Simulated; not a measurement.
# Run report: HBr, geometry relaxation

HBr, computed with RKS PBE0-D4/def2-TZVP.

Figures and captions count atoms from 1; the log counts them from 0 in places.

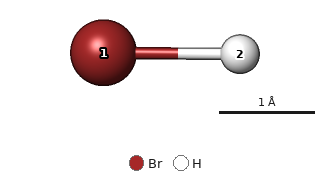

*The input geometry (ball-and-stick view, seen on its broad side; atoms are numbered from 1 in the order of the input).*

Bond lengths as drawn: Br–H 1.45 Å.

Input file:
```yaml
crystal:
  periodic: [false, false, false]
  atoms:
    - {symbol: Br, position_ang: [2.464342, 3.007254, -1.112524]}
    - {symbol: H, position_ang: [1.842521, 1.830745, -0.545302]}
basis:
  gaussian: {orbitals: def2-TZVP}
hamiltonian: {xc: pbe0, dispersion: d4}
relax: {f_tol: 0.005, max_steps: 200}
```

Hardware: 8 threads of Intel Xeon, 31 GiB of memory available, shared host.

Launched with:
```bash
dft run in.yaml --threads 8 --pin off --events-out ev --progress --plain --max-ram 19148MiB
```

What the program printed:
```
Functional definition: PBE0
  name "PBE0"
  cite "Adamo & Barone, J. Chem. Phys. 110, 6158 (1999) doi:10.1063/1.478522"
  cite "Perdew, Burke & Ernzerhof, Phys. Rev. Lett. 77, 3865 (1996) doi:10.1103/PhysRevLett.77.3865"
  parent pbe
  parameter a = 0.25
  parameter kappa = 0.804
  parameter beta = 0.06672455060314922
  exchange = (1 - a)*pbe_x(kappa = kappa, mu = beta*pi^2/3) + a*exact_x
  correlation = pbe_c(beta = beta)
457 factors; their error is unknown
mean field evaluation 1: about -70054.0185 eV, gradient 6.5e0 eV
mean field evaluation 2: about -70054.0821 eV, gradient 3.7e0 eV
mean field evaluation 4: about -70054.1239 eV, gradient 6.8e-2 eV
mean field evaluation 8: about -70054.5643 eV, gradient 1.6e-3 eV
mean field -70054.56432700 eV, -2574.4577543282 hartree, gradient 7.4e-6 eV, S^2 0.000000; 0 other end points of the search recorded, 0 dependent functions left out
the calculation of the forces begins
reference -70054.56434430 eV, -2574.4577549640 hartree; 18, 18 occupied and 36, 36 virtual orbitals, 457 factors
relax step   1: F+E_penalty+E_count = -70054.56985491 eV  Δ(F+E_penalty+E_count) = +0.000e0 eV  max|allowed force component| = 5.166e-1 eV/Å  Δτ_max = 0.0000 Å  (24 SCF iters, accepted)
these checks for a lower state are left out or cut short: starts, cluster_reference, orbital_swaps, neighbouring_geometries, increment
457 factors; their error is unknown
mean field evaluation 16: about -70054.1320 eV, gradient 1.7e-3 eV
mean field -70054.57258610 eV, -2574.4580578445 hartree, gradient 9.3e-6 eV, S^2 0.000000; 0 other end points of the search recorded, 0 dependent functions left out
the calculation of the forces begins
reference -70054.57260338 eV, -2574.4580584795 hartree; 18, 18 occupied and 36, 36 virtual orbitals, 457 factors
relax step   2: F+E_penalty+E_count = -70054.57810671 eV  Δ(F+E_penalty+E_count) = -8.252e-3 eV  max|allowed force component| = 8.139e-2 eV/Å  Δτ_max = 0.0111 Å  (28 SCF iters, accepted)
these checks for a lower state are left out or cut short: starts, cluster_reference, orbital_swaps, neighbouring_geometries, increment
457 factors; their error is unknown
mean field -70054.57278210 eV, -2574.4580650472 hartree, gradient 9.1e-6 eV, S^2 0.000000; 0 other end points of the search recorded, 0 dependent functions left out
the calculation of the forces begins
reference -70054.57279937 eV, -2574.4580656820 hartree; 18, 18 occupied and 36, 36 virtual orbitals, 457 factors
relax step   3: F+E_penalty+E_count = -70054.57830139 eV  Δ(F+E_penalty+E_count) = -1.947e-4 eV  max|allowed force component| = 1.754e-3 eV/Å  Δτ_max = 0.0020 Å  (29 SCF iters, accepted)
457 factors; their error is unknown
mean field evaluation 32: about -70054.1322 eV, gradient 1.2e-4 eV
```

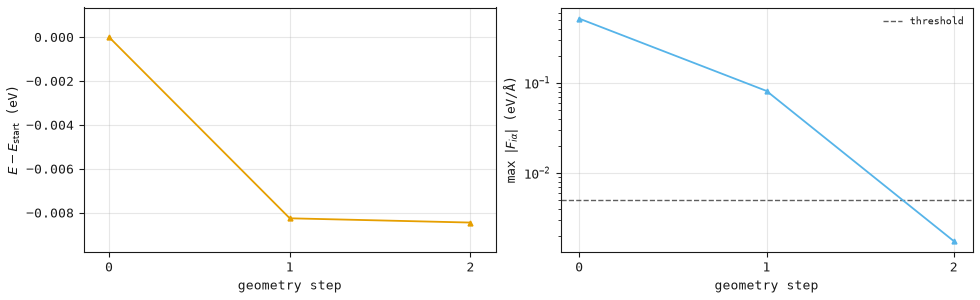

*Progress of the relaxation, step by step (the first geometry is step 0 here and step 1 in the log).*

The largest moves after the best rigid fit, 0.013 Å, are those of Br1 and H2. Largest moves by element: Br 0.013 Å, H 0.013 Å. Among the contacts that change: Br1–H2 1.447 → 1.420 Å. The energy falls by 0.008 eV in 2 geometry steps. Largest force component: 0.52 eV/Å at the start, 0.0018 eV/Å at the end. (Atoms are counted from 1 in the order of the input.)

```
mean field -70054.57278210 eV, -2574.4580650472 hartree, gradient 9.1e-6 eV, S^2 0.000000; 1 other end points of the search recorded, 0 dependent functions left out
the calculation of the forces begins
reference -70054.57279937 eV, -2574.4580656820 hartree; 18, 18 occupied and 36, 36 virtual orbitals, 457 factors
Total energy: -70054.57831867 eV, -2574.4582685123 hartree
Atom 0 at     2.458731     2.996637    -1.107405 Å, force     0.000927     0.001754    -0.000846 eV/Å
Atom 1 at     1.848132     1.841362    -0.550421 Å, force    -0.000927    -0.001754     0.000846 eV/Å
Dipole moment:    -0.085254    -0.161303     0.077768 e Å
```

Trajectory as extended XYZ (Å, eV, eV/Å), 3 frames, from step=1 to step=3:
```
2
Properties=species:S:1:pos:R:3:forces:R:3 step=1 energy=-70054.56985
Br    2.4643    3.0073   -1.1125   -0.2730  -0.5166   0.2490
H     1.8425    1.8307   -0.5453    0.2730   0.5166  -0.2490
2
Properties=species:S:1:pos:R:3:forces:R:3 step=2 energy=-70054.57811
Br    2.4596    2.9982   -1.1082   -0.0430  -0.0814   0.0392
H     1.8473    1.8398   -0.5496    0.0430   0.0814  -0.0392
2
Properties=species:S:1:pos:R:3:forces:R:3 step=3 energy=-70054.57830
Br    2.4587    2.9966   -1.1074    0.0009   0.0018  -0.0008
H     1.8481    1.8414   -0.5504   -0.0009  -0.0018   0.0008
```

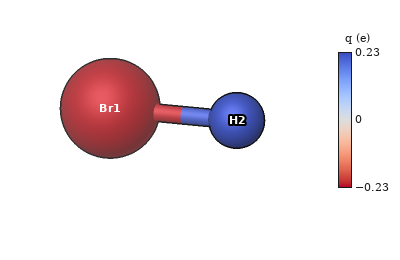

*Mulliken charges, as the colour of each atom (ball-and-stick view, seen at a tilt; atoms are numbered from 1 in the order of the input; Mulliken charges depend strongly on the basis).*

By element: Br −0.22 and H +0.22 e.

Summary:

- outcome: converged
- total energy: −70054.5783 eV
- mean-field energy: −70054.5728 eV
- dispersion energy: −0.0055 eV
- SCF solution under orbital rotations: stable
- largest force (length of the vector) at the end: 0.002 eV/Å
- dipole moment: 0.95 D
- peak memory: 0.48 GiB

Cost: the PBE0-D4/def2-TZVP relaxation behind this (2 atoms in its input) needed 0.45 s (wall time) on 8 threads of Intel Xeon 6975P-C. The machine was shared with other jobs. The program was a development build.
